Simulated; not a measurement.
**CaO (Fm-3m): Mg_i (void), q = +2**

Wanted: the geometry of Mg_i (void) at charge +2 in CaO (Fm-3m), and the states that it brings. We take a cell of 54 host atoms with 1 Mg put in.

Method: plane-wave PAW DFT, r2SCAN; relaxation and single points of a defect supercell at fixed charge in a uniform background.

## Step 1: The structure

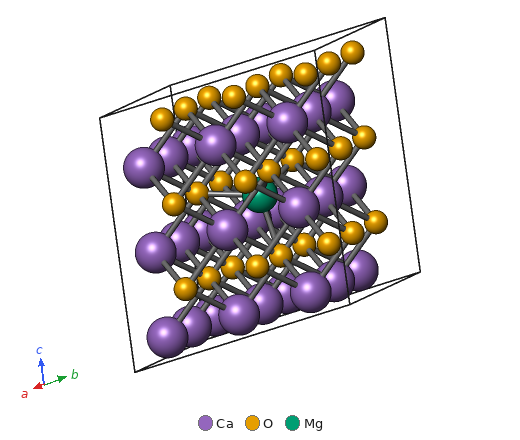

The cell as given, slightly off an axis (calcium purple, oxygen orange, magnesium teal). Bonds to atoms that aren't drawn are left out.

The cell holds 55 atoms: 27 Ca, 27 O and 1 Mg. Its edges and angles: a = 10.173 Å, b = 10.173 Å, c = 10.173 Å, α = 60.0°, β = 60.0°, γ = 60.0°. It derives from CaO (space group Fm-3m). Nearest the centre at fractional (0.083, 0.750, 0.750): Mg55 at 0.00 Å, O54 at 2.08 Å, Ca17 at 2.08 Å, Ca5 at 2.08 Å, O16 at 2.08 Å, O12 at 2.08 Å, Ca13 at 2.08 Å, Ca35 at 2.08 Å. The cell carries charge +2.

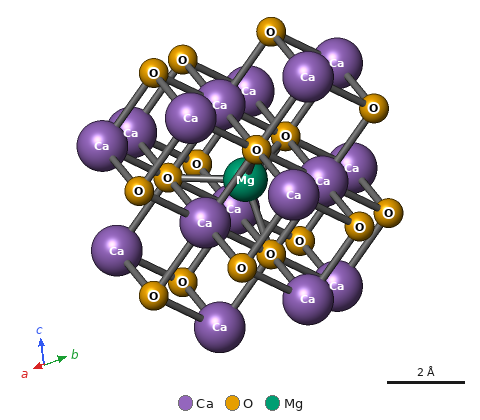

The atoms within 5 Å of the centre.

Known beforehand: the electronic dielectric constant, 3.85, and the static one, 16.67, computed on the host (DFPT, PBEsol, on the r2SCAN cell), and a cell off the functional's own equilibrium shifts the ionic part.

The cell's shortest repeat is 10.2 Å.

## Step 2: Relaxation, r2SCAN

Each atom starts 0.05 Å or so off its site in a random direction: a symmetric start keeps its symmetry, and would miss off-centre moves and Jahn–Teller distortions. Forces are taken at one point at (¼, ¼, ¼). The cell holds 2 electrons fewer than the neutral one, with a uniform background that keeps it neutral on the whole.

Input file qp2.relax/input.yaml:

```yaml
crystal:
  lattice:
    - [0.0, 7.19307716, 7.19307716]
    - [7.19307716, 0.0, 7.19307716]
    - [7.19307716, 7.19307716, 0.0]
  atoms:
    - { symbol: Ca, position: [0.0, 0.0, 0.0] }
    - { symbol: O, position: [0.16666667, 0.16666667, 0.16666667] }
    - { symbol: Ca, position: [0.0, 0.0, 0.33333333] }
    - { symbol: O, position: [0.16666667, 0.16666667, 0.5] }
    - { symbol: Ca, position: [0.0, 0.0, 0.66666667] }
    - { symbol: O, position: [0.16666667, 0.16666667, 0.83333333] }
    - { symbol: Ca, position: [0.0, 0.33333333, 0.0] }
    - { symbol: O, position: [0.16666667, 0.5, 0.16666667] }
    - { symbol: Ca, position: [0.0, 0.33333333, 0.33333333] }
    - { symbol: O, position: [0.16666667, 0.5, 0.5] }
    - { symbol: Ca, position: [0.0, 0.33333333, 0.66666667] }
    - { symbol: O, position: [0.16666667, 0.5, 0.83333333] }
    - { symbol: Ca, position: [0.0, 0.66666667, 0.0] }
    - { symbol: O, position: [0.16666667, 0.83333333, 0.16666667] }
    - { symbol: Ca, position: [0.0, 0.66666667, 0.33333333] }
    - { symbol: O, position: [0.16666667, 0.83333333, 0.5] }
    - { symbol: Ca, position: [0.0, 0.66666667, 0.66666667] }
    - { symbol: O, position: [0.16666667, 0.83333333, 0.83333333] }
    - { symbol: Ca, position: [0.33333333, 0.0, 0.0] }
    - { symbol: O, position: [0.5, 0.16666667, 0.16666667] }
    - { symbol: Ca, position: [0.33333333, 0.0, 0.33333333] }
    - { symbol: O, position: [0.5, 0.16666667, 0.5] }
    - { symbol: Ca, position: [0.33333333, 0.0, 0.66666667] }
    - { symbol: O, position: [0.5, 0.16666667, 0.83333333] }
    - { symbol: Ca, position: [0.33333333, 0.33333333, 0.0] }
    - { symbol: O, position: [0.5, 0.5, 0.16666667] }
    - { symbol: Ca, position: [0.33333333, 0.33333333, 0.33333333] }
    - { symbol: O, position: [0.5, 0.5, 0.5] }
    - { symbol: Ca, position: [0.33333333, 0.33333333, 0.66666667] }
    - { symbol: O, position: [0.5, 0.5, 0.83333333] }
    - { symbol: Ca, position: [0.33333333, 0.66666667, 0.0] }
    - { symbol: O, position: [0.5, 0.83333333, 0.16666667] }
    - { symbol: Ca, position: [0.33333333, 0.66666667, 0.33333333] }
    - { symbol: O, position: [0.5, 0.83333333, 0.5] }
    - { symbol: Ca, position: [0.33333333, 0.66666667, 0.66666667] }
    - { symbol: O, position: [0.5, 0.83333333, 0.83333333] }
    - { symbol: Ca, position: [0.66666667, 0.0, 0.0] }
    - { symbol: O, position: [0.83333333, 0.16666667, 0.16666667] }
    - { symbol: Ca, position: [0.66666667, 0.0, 0.33333333] }
    - { symbol: O, position: [0.83333333, 0.16666667, 0.5] }
    - { symbol: Ca, position: [0.66666667, 0.0, 0.66666667] }
    - { symbol: O, position: [0.83333333, 0.16666667, 0.83333333] }
    - { symbol: Ca, position: [0.66666667, 0.33333333, 0.0] }
    - { symbol: O, position: [0.83333333, 0.5, 0.16666667] }
    - { symbol: Ca, position: [0.66666667, 0.33333333, 0.33333333] }
    - { symbol: O, position: [0.83333333, 0.5, 0.5] }
    - { symbol: Ca, position: [0.66666667, 0.33333333, 0.66666667] }
    - { symbol: O, position: [0.83333333, 0.5, 0.83333333] }
    - { symbol: Ca, position: [0.66666667, 0.66666667, 0.0] }
    - { symbol: O, position: [0.83333333, 0.83333333, 0.16666667] }
    - { symbol: Ca, position: [0.66666667, 0.66666667, 0.33333333] }
    - { symbol: O, position: [0.83333333, 0.83333333, 0.5] }
    - { symbol: Ca, position: [0.66666667, 0.66666667, 0.66666667] }
    - { symbol: O, position: [0.83333333, 0.83333333, 0.83333333] }
    - { symbol: Mg, position: [0.083333, 0.75, 0.75] }
  host:
    repeats: [3, 3, 3]
    atoms:
      - { symbol: Ca, position: [0.0, 0.0, 0.0] }
      - { symbol: O, position: [0.5, 0.5, 0.5] }
total_charge: 2
basis:
  ecutwfc: 500
  xc_grid: 2
hamiltonian:
  xc: r2scan
  pseudopotentials: { kind: paw, paw: { folder: soft_1 } }
kpoints:
  mp_grid: { grid: [1, 1, 1], shift: [0.25, 0.25, 0.25] }
scf:
  occupations: { method: fixed }
  max_iter: 80
output:
  forces: true
  charged_corrections:
    epsilon: 3.85
    static_epsilon: 16.67
    defect_position: [0.083333, 0.75, 0.75]
relax:
  f_tol: 0.02
  max_steps: 80
  random_displacement: { amplitude: 0.05, seed: 9987 }
checkpoint:
  write: "../qp2.relax.run"
  compress: false
  write_wavefunctions: true
  write_every: 100000
```

Launch:

```sh
$ dft run input.yaml --threads 4 --pin off --max-ram 15073MiB --backend cpu --events-out ev --progress --plain --runs-dir out
```

Numbers of over 12 decimals in the logs are rounded to 6 here.

The program printed:

```text
[... repeated set-up lines and file paths are left out, and long positions are rounded to six places ...]
Engine: dft, aarch64-unknown-linux-gnu
Pseudopotentials: kind: paw
Pseudopotential: Ca, paw, valence charge 10, recommended cutoff 500 eV (meta_gga), soft_1/Ca.paw
Pseudopotential: O, paw, valence charge 6, recommended cutoff 500 eV (meta_gga), soft_1/O.paw
Pseudopotential: Mg, paw, valence charge 10, recommended cutoff 500 eV (meta_gga), soft_1/Mg.paw
Functional definition: r2SCAN
  parameter k0 = 0.174
  parameter k1 = 0.065
  parameter a1 = 4.9479
  exchange = r2scan_x(k0 = k0, k1 = k1, a1 = a1)
  correlation = r2scan_c
Crystal: 55 atoms, lattice volume = 744.345 Å³
Basis set: ecut = 500 eV, 18883 PW (Γ), exchange–correlation on 150×150×150 points (8 copies of the dense FFT grid, shifted against one another)
Bands: 275, of which v1, the nominal top of the filled ones, is band 220 counted from 1 (219 counted from 0)
Symmetry: 1 space group operations
k-points: 1
Non-local potential: Ca, projectors of the file, l = 0: 3, l = 1: 2, l = 2: 2
Non-local potential: O, projectors of the file, l = 0: 2, l = 1: 2, l = 2: 1
Non-local potential: Mg, projectors of the file, l = 0: 3, l = 1: 2, l = 2: 1
PAW form: soft (Blöchl's): semilocal exchange-correlation on the pseudo side does not see the compensation charge
PAW frozen core: Ca, regenerated for the run's functional (the file was generated under x = pbe(κ = 0.804, μ = 0.219515), c = pbe(β = 0.066725))
PAW frozen core: O, regenerated for the run's functional (the file was generated under x = pbe(κ = 0.804, μ = 0.219515), c = pbe(β = 0.066725))
PAW frozen core: Mg, regenerated for the run's functional (the file was generated under x = pbe(κ = 0.804, μ = 0.219515), c = pbe(β = 0.066725))
PAW one-centre angular grid: Ca, 302 points (default); XC on 160 Gauss nodes
PAW one-centre angular grid: O, 302 points (default); XC on 160 Gauss nodes
PAW one-centre angular grid: Mg, 302 points (default); XC on 224 Gauss nodes
Initial density: superposition of atomic densities (chi_scale 0.1, normalization cell, long waves kept (reshape's long-wave potential 0.15 eV rms))
Initial wavefunctions: pseudopotential atomic-orbital guess
Functional: x = r2scan, c = r2scan; τ floored in thin density (d = 2e-4 eV/Å³)
SCF iter   1: F=—  HF=-66582.922142 eV  |F-HF|=—  |Δ(HF+E_count)|=         —  Δρ=8.81e-2  dr2=5.31e1  dr2_τ=1.35e0  ethr=3.10e-3  ⟨swp⟩=8.0  Hψ=1110  notcnv=0  defer=53
preconditioner: auto → Resta (q_TF=auto, 2.499 Å⁻¹)  ε∞=3.1  [insulator: Δε(μ)=2.604 eV  Ē_g=18.221 eV  n_scr=180 (ndim 8)  ℏωp=26.5 eV  f_vac=0.000  ε∞_Penn≈3.1]
SCF iter   2: F=—  HF=-66577.035664 eV  |F-HF|=—  |Δ(HF+E_count)|=    5.89e0  Δρ=3.79e-2  dr2=1.19e1  dr2_τ=1.63e0  ethr=3.10e-3  ⟨swp⟩=3.0  Hψ=522  notcnv=0  defer=52
SCF iter   3: F=—  HF=-66576.576541 eV  |F-HF|=—  |Δ(HF+E_count)|=   4.59e-1  Δρ=1.85e-2  dr2=2.56e0  dr2_τ=2.00e-1  ethr=2.70e-3  ⟨swp⟩=2.0  Hψ=340  notcnv=0  defer=50
SCF iter   4: F=—  HF=-66577.477532 eV  |F-HF|=—  |Δ(HF+E_count)|=   9.01e-1  Δρ=5.95e-3  dr2=2.76e-1  dr2_τ=1.39e-2  ethr=5.83e-4  ⟨swp⟩=4.0  Hψ=447  notcnv=0  defer=53
SCF iter   5: F=—  HF=-66577.537272 eV  |F-HF|=—  |Δ(HF+E_count)|=   5.97e-2  Δρ=2.58e-3  dr2=3.95e-2  dr2_τ=4.71e-3  ethr=6.28e-5  ⟨swp⟩=3.0  Hψ=448  notcnv=0  defer=52
SCF iter   6: F=—  HF=-66577.531304 eV  |F-HF|=—  |Δ(HF+E_count)|=   5.97e-3  Δρ=4.64e-4  dr2=1.02e-3  dr2_τ=1.77e-4  ethr=8.99e-6  ⟨swp⟩=3.0  Hψ=406  notcnv=0  defer=53
SCF iter   7: F=—  HF=-66577.533924 eV  |F-HF|=—  |Δ(HF+E_count)|=   2.62e-3  Δρ=1.34e-4  dr2=9.04e-5  dr2_τ=1.37e-5  ethr=2.32e-7  ⟨swp⟩=2.0  Hψ=443  notcnv=0  defer=53
SCF iter   8: F=—  HF=-66577.533969 eV  |F-HF|=—  |Δ(HF+E_count)|=   4.49e-5  Δρ=7.74e-5  dr2=3.40e-5  dr2_τ=4.38e-6  ethr=2.27e-9  ⟨swp⟩=5.0  Hψ=948  notcnv=0
SCF iter   9: F=-66577.533964 eV  HF=-66577.533964 eV  |F-HF|=2.77e-7  |Δ(HF+E_count)|=   5.04e-6  Δρ=9.10e-6  dr2=3.01e-7  dr2_τ=7.15e-8  ethr=2.27e-9  ⟨swp⟩=3.0  Hψ=849  notcnv=0
SCF 1 converged in 9 iterations: F = -66577.533964 eV  dr2 = 3.01e-7
  greatest PAW one-centre occupation: 1.000 electrons in one spin orbital (limit 2), on the Mg atom at site 54 (counted from 0), in its partial waves of l = 0
relax step   1: F+E_penalty+E_count = -66577.53396395 eV  Δ(F+E_penalty+E_count) = +0.000e0 eV  max|allowed force component| = 5.063e0 eV/Å  Δτ_max = 0.0000 Å  (9 SCF iters, dr2 threshold 1.00e-5 eV, accepted)
[... the SCF cycles and remarks between the steps are left out from here to the last step ...]
relax step   2: F+E_penalty+E_count = -66582.53504127 eV  Δ(F+E_penalty+E_count) = -5.001e0 eV  max|allowed force component| = 2.078e0 eV/Å  Δτ_max = 0.1950 Å  (6 SCF iters, dr2 threshold 1.00e-4 eV, accepted)
relax step   3: F+E_penalty+E_count = -66583.87705564 eV  Δ(F+E_penalty+E_count) = -1.342e0 eV  max|allowed force component| = 4.281e-1 eV/Å  Δτ_max = 0.1773 Å  (6 SCF iters, dr2 threshold 1.00e-4 eV, accepted)
relax step   4: F+E_penalty+E_count = -66584.05820485 eV  Δ(F+E_penalty+E_count) = -1.811e-1 eV  max|allowed force component| = 3.109e-2 eV/Å  Δτ_max = 0.0530 Å  (6 SCF iters, dr2 threshold 1.15e-5 eV, accepted)
SCF iter   1: F=—  HF=-66584.057047 eV  |F-HF|=—  |Δ(HF+E_count)|=         —  Δρ=1.76e-4  dr2=2.97e-4  dr2_τ=2.44e-3  ethr=6.69e-7  ⟨swp⟩=5.0  Hψ=569  notcnv=0  defer=53
SCF iter   2: F=—  HF=-66584.057396 eV  |F-HF|=—  |Δ(HF+E_count)|=   3.49e-4  Δρ=8.05e-5  dr2=6.66e-5  dr2_τ=5.68e-6  ethr=6.76e-8  ⟨swp⟩=2.0  Hψ=510  notcnv=0  defer=53
SCF iter   3: F=—  HF=-66584.058833 eV  |F-HF|=—  |Δ(HF+E_count)|=   1.44e-3  Δρ=4.59e-5  dr2=1.29e-5  dr2_τ=2.32e-6  ethr=1.51e-8  ⟨swp⟩=2.0  Hψ=415  notcnv=0  defer=49
SCF iter   4: F=—  HF=-66584.058831 eV  |F-HF|=—  |Δ(HF+E_count)|=   1.57e-6  Δρ=1.09e-5  dr2=4.66e-7  dr2_τ=9.28e-8  ethr=2.93e-9  ⟨swp⟩=2.0  Hψ=334  notcnv=0  defer=49
SCF iter   5: F=-66584.058831 eV  HF=-66584.058831 eV  |F-HF|=3.37e-8  |Δ(HF+E_count)|=   1.93e-7  Δρ=2.81e-6  dr2=6.49e-8  dr2_τ=1.24e-8  ethr=2.27e-11  ⟨swp⟩=4.0  Hψ=907  notcnv=0
SCF 5 converged in 5 iterations: F = -66584.058831 eV  dr2 = 6.49e-8
relax step   5: F+E_penalty+E_count = -66584.05883137 eV  Δ(F+E_penalty+E_count) = -6.265e-4 eV  max|allowed force component| = 1.128e-2 eV/Å  Δτ_max = 0.0026 Å  (5 SCF iters, accepted)
NSCF: frozen V_eff on 1 k-points
the band table was solved once a step of the walk had ended and its energy, with any forces and stress, was formed, with the checks that follow a solve (1260 applications of the Hamiltonian). They found nothing against the state; [...]
iter 1 solved again at ethr=1.49e-11 eV; its pass at ethr=3.10e-3 eV (dr2=6.54e-8 eV) is discarded
SCF iter   1: F=—  HF=-66584.058831 eV  |F-HF|=—  |Δ(HF+E_count)|=         —  Δρ=2.81e-6  dr2=6.49e-8  dr2_τ=1.24e-8  ethr=1.49e-11  ⟨swp⟩=1.0  Hψ=766  notcnv=0
SCF iter   2: F=-66584.058831 eV  HF=-66584.058831 eV  |F-HF|=7.86e-10  |Δ(HF+E_count)|=   5.69e-9  Δρ=1.23e-6  dr2=1.20e-8  dr2_τ=1.53e-9  ethr=1.47e-11  ⟨swp⟩=3.0  Hψ=687  notcnv=0
SCF 6 converged in 2 iterations: F = -66584.058831 eV  dr2 = 1.20e-8
NSCF: frozen V_eff on 1 k-points
the band table was solved once a step of the walk had ended and its energy, with any forces and stress, was formed, with the checks that follow a solve (889 applications of the Hamiltonian). They found nothing against the state; [...]
SCF converged after 2 iterations
Free energy (F): -66584.058831 eV
Harris-Foulkes:  -66584.058831 eV  (|F-HF|=7.86e-10)
Internal energy: -66584.058831 eV  (E = F + TS)
E sigma→0 (E₀):  -66584.058831 eV
Fermi energy:    7.530692 eV
--- Per-component energies (eV) ---
  E_band       = -3294.130234
  E_kinetic    = 11585.694582
  E_local      = -25699.503073  (includes V_loc(G=0)·N_el)
  E_nonlocal   = 4007.901742
  E_hartree    = 8600.560377
  E_xc         = -5419.404089
  E_vxc        = -7717.189574  (∫ρ·V_xc dr)
  E_paw        = -28268.499796  (= ΣΔE_a)
  E_vpaw       = -3146.095113  (= ΣTr[D̂ρ^β])
  E_aug_tail   = 0.007112  (compensation charges beyond the density's cutoff)
  E_vtau       = 473.936176  (kinetic-family band-sum trace: ∫τ·v_τ [+ j·A + Jᵃ·Aᵃ] dr)
  E_ewald      = -31383.969099
  E_core_change = -6.846588  (= ΣΔE_core)
  E_smearing   = -0.000000  (= −TS)
  E_closure    = 0.000000  (closes the sum)
  E_deformation_potential = 39.290961  (in the stress; not in F)
  Σ components = -66584.058831   (vs F -66584.058831, Δ=0.00e0)
--- Forces (eV/Å), atoms counted from 1 ---
  atom   1  Ca     0.00476588     0.00197988     0.00200123
  atom   2  O      0.00039352    -0.00201796    -0.00158868
  [... 2 atoms left out ...]
  atom   5  Ca    -0.00502404     0.00744090    -0.00035188
  [... 6 atoms left out ...]
  atom  12  O      0.00989349    -0.00971705     0.01021824
  atom  13  Ca    -0.00638092    -0.00466315     0.00749761
  [... 2 atoms left out ...]
  atom  16  O      0.00996317     0.00946765    -0.01053518
  atom  17  Ca    -0.00217702     0.00544220     0.00317317
  atom  18  O     -0.01145561    -0.01089220    -0.01106235
  [... 16 atoms left out ...]
  atom  35  Ca     0.00740139    -0.00387649    -0.00714352
  [... 12 atoms left out ...]
  atom  48  O      0.00204923     0.00013083    -0.00096148
  [... 5 atoms left out ...]
  atom  54  O     -0.00809453     0.00898761     0.00865768
  atom  55  Mg     0.00332865    -0.00786192     0.00022736
  max |Σ_I F_I| component: 2.61e-2 eV/Å
--- Charged-cell corrections in eV (Makov–Payne, q = +2.000 e, ε = 16.670) ---
  F (periodic)     = -66584.058831  (uncorrected; the corrections below are reported, never added to it)
  E_corr1          = +0.550589  (monopole, q²α_M/2εL)
  F Makov-Payne    = -66583.508242  (F + E_corr1; no measured alignment; for a localised charge, not one spread in a band: unchecked)
  no potential alignment in this run, which stands beside a crystal: run the host's input off dft write-host-input, and read the two finished runs by dft place-levels (neither reads a slab, a wire or a sheet, whose cell leaves a vacuum)
--- Band table (eV) ---
  k-point 0: bands = ["-68.3400", "-33.4882", "-33.4877", "-33.4868", [... 267 left out ...] "15.9342", "16.0533", "16.0534", "16.1323"]
--- Relaxed structure (5 steps of the walk, 5 accepted, 0 SCFs on fresh bases) ---
  F+E_penalty+E_count = -66584.05883137 eV   max|allowed force component| = 1.128e-2 eV/Å
  atoms:
    - { symbol: Ca, position: [-0.001403, 0.001046, 0.000893] }
    - { symbol: O, position: [0.165834, 0.167194, 0.167091] }
    [... 2 atoms left out ...]
    - { symbol: Ca, position: [-0.015057, 0.044072, 0.651890] }
    [... 6 atoms left out ...]
    - { symbol: O, position: [0.160658, 0.517396, 0.827437] }
    - { symbol: Ca, position: [-0.015038, 0.651962, 0.044153] }
    [... 2 atoms left out ...]
    - { symbol: O, position: [0.160649, 0.827435, 0.517468] }
    - { symbol: Ca, position: [-0.015174, 0.651971, 0.651770] }
    - { symbol: O, position: [0.160577, 0.827384, 0.827356] }
    [... 16 atoms left out ...]
    - { symbol: Ca, position: [0.377426, 0.651944, 0.651718] }
    [... 12 atoms left out ...]
    - { symbol: O, position: [0.831247, 0.498160, 0.833543] }
    [... 5 atoms left out ...]
    - { symbol: O, position: [0.850792, 0.827406, 0.827336] }
    - { symbol: Mg, position: [0.083242, 0.749725, 0.749890] }
```

The job ended after 1.7 min (4 threads of Arm Neoverse V1, shared host; peak memory 1.9 GiB; 6.5 min of CPU time).

Relaxation path:

```
step  energy less that of the first step (eV)  largest force component (eV/Å)
   1                                   0.0000                          5.0634
   2                                  -5.0011                          2.0777
   3                                  -6.3431                          0.4281
   4                                  -6.5242                          0.0311
   5                                  -6.5249                          0.0113
```

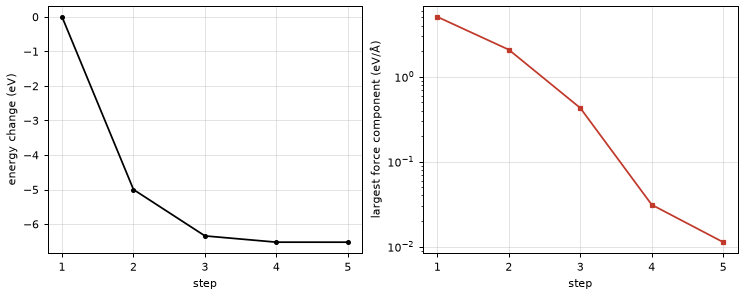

Energy and largest force along the relaxation.

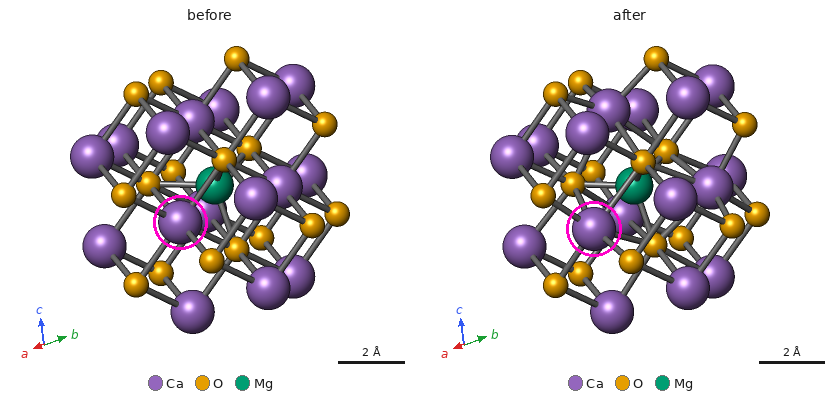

Before and after: the atoms that start within 5 Å of the centre. Ca35, which moves most, is ringed if it is among them.

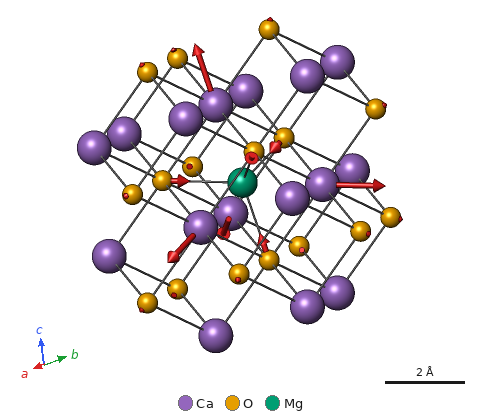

Displacements in the relaxation from the typed sites near the centre, exaggerated, the mean shift taken out; the longest in the cell stands for 0.37 Å.

The atoms that moved most (Å, from the sites as typed, ahead of the random displacement, the mean shift of all atoms taken out):

```
atom      dx      dy      dz  length
Ca35  -0.212   0.213   0.213   0.369
Ca17  -0.212  -0.213  -0.213   0.368
Ca13   0.213   0.212  -0.212   0.368
 Ca5   0.212  -0.212   0.211   0.366
 O54  -0.085   0.085   0.085   0.147
 O16   0.084   0.085  -0.084   0.146
 O18  -0.085  -0.084  -0.085   0.146
 O12   0.084  -0.083   0.084   0.145
```

The largest force component ends at 0.0113 eV/Å, within the tolerance of 0.02 eV/Å. The energy fell by 6.52 eV, counted from the randomly displaced start.

Neighbours of Mg55 at the end:

```
atom  distance (Å)
 O12         1.930
 O16         1.930
 O54         1.931
 O18         1.931
Ca35         2.443
Ca13         2.444
Ca17         2.444
 Ca5         2.445
```

(Continued in part 2 of 2.)

[Logs are printed without paths, hosts, clocks, repeated set-up lines and the standing remarks that a program may print on its own settings, such as how far it seeks lower states.]

[Hosts, paths, dates, database ids (printed as entryN), source tags and the programs' standing remarks are cut or masked in the printed files.]

[A defect's name tells the site on which it was built; relaxed atoms can leave that site.]

[For some hosts the program warned that the k-mesh of the response run may be too coarse for force constants and the static dielectric constant; such warnings are not shown here.]
